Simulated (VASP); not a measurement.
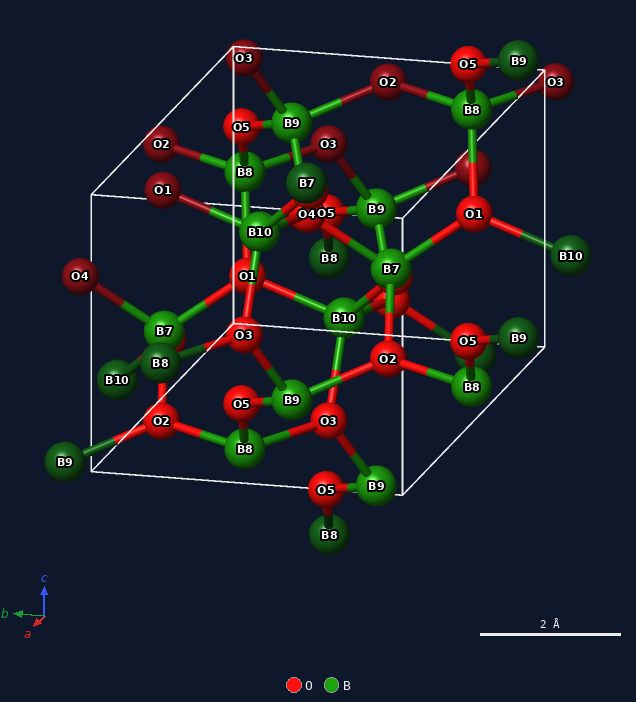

The input geometry (ball-and-stick view of the cell 2 times as large as that of the calculation, set on its symmetry axes, seen at an oblique angle; neighbours outside the cell are drawn fainter; atoms are numbered from 1 in the order of the input). Near neighbours in the crystal (not all of them lie inside the picture): O has 3 B at 1.50 to 1.51 Å; O has 2 B at 1.38 Å; B has 4 O at 1.38 to 1.51 Å.

## Dielectric calculation of B2O3 (part 1 of 2)

- system: B2O3 (Cmc2₁, 10 atoms in the cell)
- method: Kohn-Sham DFT of a periodic cell, PBEsol, VASP PAW PBE potentials, recommended, no spin polarisation (VASP 6.6.1)

The structure derives from a Materials Project entry. It belongs to a series of runs on one base structure; here: grid = ENCUT=500 k=8x8x8 EDIFF=1e-08 PREC=Accurate LREAL=False SIGMA=0.01.

INCAR:
```
SYSTEM = B2O3
ALGO = Normal
EDIFF = 1E-8
ENCUT = 500
GGA = PS
ISIF = 2
ISMEAR = 0
LASPH = .TRUE.
LCHARG = .FALSE.
LEPSILON = .TRUE.
LREAL = .FALSE.
LWAVE = .FALSE.
NELM = 100
PREC = Accurate
SIGMA = 0.01
```

KPOINTS:
```
k-points
0
G
  8 8 8
  0 0 0
```

POSCAR:
```
B2O3
1.0
    3.9086529575     -2.3092248122      0.0000000000
    3.9086529575      2.3092248122      0.0000000000
    0.0000000000      0.0000000000      4.1334285000
O B
6 4
Direct
    0.3394769800      0.0788778100      0.4184136500
    0.6605230200      0.9211221900      0.9184136500
    0.0788778100      0.3394769800      0.9184136500
    0.9211221900      0.6605230200      0.4184136500
    0.2451189300      0.7548810700      0.0001856300
    0.7548810700      0.2451189300      0.5001856300
    0.6755512700      0.9944400700      0.5677945300
    0.3244487300      0.0055599300      0.0677945300
    0.9944400700      0.6755512700      0.0677945300
    0.0055599300      0.3244487300      0.5677945300
```

Launch command:
```bash
cat potpaw_PBE.64/O/POTCAR potpaw_PBE.64/B/POTCAR > POTCAR
mpirun -np 1 vasp_std > vasp.out
```

OSZICAR:
```
N       E                     dE             d eps       ncg     rms          rms(c)
DAV:   1     0.263391101516E+03    0.26339E+03   -0.27167E+04  6300   0.152E+03
DAV:   2    -0.759291370712E+02   -0.33932E+03   -0.32987E+03  8044   0.352E+02
DAV:   3    -0.889163299360E+02   -0.12987E+02   -0.12943E+02  7560   0.734E+01
DAV:   4    -0.890575108668E+02   -0.14118E+00   -0.14095E+00  7608   0.828E+00
DAV:   5    -0.890597772595E+02   -0.22664E-02   -0.22658E-02  7392   0.103E+00    0.155E+01
DAV:   6    -0.840514882699E+02    0.50083E+01   -0.18970E+01  7518   0.268E+01    0.593E+00
DAV:   7    -0.839378989734E+02    0.11359E+00   -0.82818E-01  7576   0.560E+00    0.350E+00
DAV:   8    -0.839021399363E+02    0.35759E-01   -0.19266E-01  7560   0.314E+00    0.610E-01
DAV:   9    -0.838959787167E+02    0.61612E-02   -0.20489E-02  7548   0.120E+00    0.252E-01
DAV:  10    -0.838960678622E+02   -0.89145E-04   -0.13836E-02  7542   0.809E-01    0.114E-01
[... 98 further cycles ...]
RMM:   3    -0.424895385120E+00    0.81808E-02   -0.16097E-02 11099   0.664E-01    0.654E-01
RMM:   4    -0.437672725535E+00   -0.12777E-01   -0.61340E-03 11186   0.469E-01    0.175E-01
RMM:   5    -0.446156973777E+00   -0.84842E-02   -0.54358E-04 11290   0.141E-01    0.396E-02
RMM:   6    -0.447409404066E+00   -0.12524E-02   -0.74970E-05 10670   0.522E-02    0.548E-03
RMM:   7    -0.447464014169E+00   -0.54610E-04   -0.30608E-06 11203   0.889E-03    0.330E-03
RMM:   8    -0.447556454360E+00   -0.92440E-04   -0.13684E-06 11107   0.529E-03    0.788E-04
RMM:   9    -0.447568001661E+00   -0.11547E-04   -0.47296E-07 11219   0.158E-03    0.193E-04
RMM:  10    -0.447567054927E+00    0.94673E-06   -0.41297E-07 10992   0.647E-04    0.699E-05
RMM:  11    -0.447567122597E+00   -0.67669E-07   -0.39739E-07  9707   0.436E-04    0.223E-05
RMM:  12    -0.447567166886E+00   -0.44289E-07   -0.39622E-07  7635   0.389E-04    0.459E-06
```

Parts of OUTCAR:
```
SYSTEM = B2O3
   EDIFF = 1E-8
   ENCUT = 500
   GGA = PS
   ISIF = 2
   ISMEAR = 0
   LASPH = .TRUE.
   LEPSILON = .TRUE.
   LREAL = .FALSE.
   NELM = 100
   PREC = Accurate

 Found    105 irreducible k-points:

 Following reciprocal coordinates:
            Coordinates               Weight
  0.000000  0.000000  0.000000      1.000000
  0.125000 -0.000000  0.000000      4.000000
  0.250000 -0.000000  0.000000      4.000000
  0.375000  0.000000  0.000000      4.000000
  0.500000 -0.000000  0.000000      2.000000
  0.125000  0.125000  0.000000      2.000000
   k-points           NKPTS =    105   k-points in BZ     NKDIM =    105   number of bands    NBANDS=     30
   number of dos      NEDOS =    301   number of ions     NIONS =     10
   total plane-waves  NPLWV =  38880
   dimension x,y,z NGX =    36 NGY =   36 NGZ =   30
   dimension x,y,z NGXF=    72 NGYF=   72 NGZF=   60
   ions per type =               6   4
   NGX,Y,Z   is equivalent  to a cutoff of  13.18, 13.18, 12.07 a.u.
   NGXF,Y,Z  is equivalent  to a cutoff of  26.37, 26.37, 24.13 a.u.
 SYSTEM =  B2O3
   PREC   = accura    normal or accurate (medium, high low for compatibility)
   ISTART =      0    job   : 0-new  1-cont  2-samecut
   ICHARG =      2    charge: 1-file 2-atom 10-const
   ISPIN  =      1    spin polarized calculation?
   LNONCOLLINEAR =      F non collinear calculations
   LSORBIT =      F    spin-orbit coupling
   LASPH  =      T    aspherical Exc in radial PAW
   ENCUT  =  500.0 eV  36.75 Ry    6.06 a.u.   8.28  8.28  7.54*2*pi/ulx,y,z
   NELM   =    100;   NELMIN=  2; NELMDL= -5     # of ELM steps
   EDIFF  = 0.1E-07   stopping-criterion for ELM
   LREAL  =      F    real-space projection
   EDIFFG = 0.1E-06   stopping-criterion for IOM
   NSW    =      0    number of steps for IOM
   IBRION =     -1    ionic relax: 0-MD 1-quasi-New 2-CG
   NFREE  =      0    steps in history (QN), initial steepest desc. (CG)
   ISIF   =      2    stress and relaxation
   ISYM   =      2    0-nonsym 1-usesym 2-fastsym
   POTIM  = 0.5000    time-step for ionic-motion
   TEBEG  =    0.0;   TEEND  =   0.0 temperature during run
   PSTRESS=    0.0 pullay stress
   NELECT =      48.0000    total number of electrons
   NUPDOWN=      -1.0000    fix difference up-down
   EMIN   =  10.00;   EMAX   =-10.00  energy-range for DOS
   EFERMI =   0.00;   METHOD = LEGACY
   ISMEAR =     0;   SIGMA  =   0.01  broadening in eV -4-tet -1-fermi 0-gaus
   EFERMI_NEDOS =   21; number of points for ismear=-14 and -15
   IALGO  =     38    algorithm
   IMIX   =      4    mixing-type and parameters
     AMIX     =   0.40;   BMIX     =  1.00
     AMIX_MAG =   1.60;   BMIX_MAG =  1.00
  volume/ion in A,a.u.               =       7.46        50.35
  Fermi-wavevector in a.u.,A,eV,Ry     =   1.413223  2.670604 27.173541  1.997199
  Thomas-Fermi vector in A             =   2.534891
   LORBIT       =      0    0 simple, 1 ext, 2 COOP (PROOUT), +10 PAW based schemes
   GGA     = PS    functional components
   LHFCALC =     F    Hartree Fock is set to
   AEXX    =    0.0000 exact exchange contribution
   IVDW    =     0    specifies the selected vdW correction
   LEPSILON=     T    determine dielectric tensor
   LRPA    =     F    only Hartree local field effects (RPA)
 non-spin polarized calculation
 Gauss-broadening in eV      SIGMA  =   0.01
  energy-cutoff  :      500.00
  volume of cell :       74.62
 maximum number of plane-waves:      1921
 NGX is ok and might be reduce to    36
   NGX = 17   NGY = 17   NGZ = 15

--------------------------------------- Ionic step        1  -------------------------------------------

 number of electron      48.0000009 magnetization

 E-fermi :   2.8995     XC(G=0): -11.3844     alpha+bet :-11.9714

 val. band max:        2.7772465073   @ k =  -0.1250   0.1250   0.3750
 cond. band min:      11.2130643329   @ k =   0.0000   0.0000   0.0000
 fundamental gap:      8.4358178257
 Fermi energy:         2.8994980881

 k-point     1 :       0.0000    0.0000    0.0000
  band No.  band energies     occupation
      1     -19.3080      2.00000
      2     -16.3250      2.00000
      3     -16.1989      2.00000
      4     -15.9727      2.00000
      5     -15.1082      2.00000
      6     -14.9930      2.00000
      7      -7.2358      2.00000
      8      -6.8614      2.00000
      9      -6.6650      2.00000
     10      -5.1771      2.00000
     11      -4.6379      2.00000
     12      -4.0514      2.00000
     13      -3.0252      2.00000
     14      -2.9188      2.00000
     15      -2.0806      2.00000
     16      -1.3271      2.00000
     17       0.8921      2.00000
     18       0.9269      2.00000
     19       1.2352      2.00000
     20       1.3142      2.00000
     21       1.3303      2.00000
     22       2.1097      2.00000
     23       2.4443      2.00000
     24       2.4650      2.00000
     25      11.2131      0.00000
     26      11.7881      0.00000
     27      12.3091      0.00000
     28      13.0820      0.00000
     29      13.3553      0.00000
     30      14.5970      0.00000

 k-point     2 :       0.1250   -0.0000    0.0000
  band No.  band energies     occupation
      1     -19.2358      2.00000
      2     -16.5562      2.00000
      3     -16.2771      2.00000
      4     -15.7653      2.00000
      5     -15.1320      2.00000
      6     -15.0079      2.00000
      7      -7.2044      2.00000
      8      -6.9437      2.00000
      9      -6.3166      2.00000
     10      -5.1375      2.00000
     11      -4.6207      2.00000
     12      -4.2695      2.00000
     13      -3.0393      2.00000
     14      -2.6358      2.00000
     15      -2.1189      2.00000
     16      -1.3988      2.00000
     17       0.6988      2.00000
     18       1.0330      2.00000
     19       1.1094      2.00000
     20       1.2235      2.00000
     21       1.2827      2.00000
     22       2.1252      2.00000
     23       2.3080      2.00000
     24       2.4992      2.00000
     25      11.4139      0.00000
     26      11.8646      0.00000
     27      12.2449      0.00000
     28      13.1821      0.00000
     29      13.4651      0.00000
     30      14.5762      0.00000

 k-point     3 :       0.2500   -0.0000    0.0000
  band No.  band energies     occupation
      1     -19.0237      2.00000
      2     -17.0933      2.00000
      3     -16.1457      2.00000
      4     -15.6253      2.00000
      5     -15.1877      2.00000
      6     -15.0673      2.00000
      7      -7.0713      2.00000
      8      -6.8160      2.00000
      9      -5.8336      2.00000
     10      -5.2257      2.00000
     11      -4.6098      2.00000
     12      -4.3547      2.00000
     13      -3.0022      2.00000
     14      -2.2620      2.00000
     15      -2.1767      2.00000
     16      -1.5842      2.00000
     17       0.4470      2.00000
     18       0.7261      2.00000
     19       0.8389      2.00000
     20       1.1124      2.00000
     21       1.2860      2.00000
     22       2.1092      2.00000
     23       2.1720      2.00000
     24       2.5277      2.00000
     25      11.8126      0.00000
     26      12.0578      0.00000
     27      12.2753      0.00000
     28      13.2184      0.00000
     29      13.7691      0.00000
     30      14.5985      0.00000

 k-point     4 :       0.3750    0.0000    0.0000
  band No.  band energies     occupation
      1     -18.6878      2.00000
      2     -17.6537      2.00000
      3     -15.9544      2.00000
      4     -15.6148      2.00000
      5     -15.2565      2.00000
      6     -15.1468      2.00000
      7      -6.8054      2.00000
      8      -6.5383      2.00000
      9      -5.8114      2.00000
     10      -5.4016      2.00000
     11      -4.4982      2.00000
     12      -4.0035      2.00000
     13      -2.9153      2.00000
     14      -2.5759      2.00000
     15      -1.8870      2.00000
     16      -1.6599      2.00000
     17       0.1594      2.00000
     18       0.2441      2.00000
     19       0.5569      2.00000
     20       1.0563      2.00000
     21       1.3205      2.00000
     22       2.0070      2.00000
     23       2.2283      2.00000
     24       2.5342      2.00000
     25      12.1642      0.00000
     26      12.2763      0.00000
     27      12.2993      0.00000
     28      13.2635      0.00000
     29      14.1008      0.00000
     30      14.7490      0.00000
```

The VASP run behind this (10 atoms in its input) took 14 min of wall time on one MPI rank of Intel Xeon 6975P-C (Granite Rapids). The host was shared with other jobs.
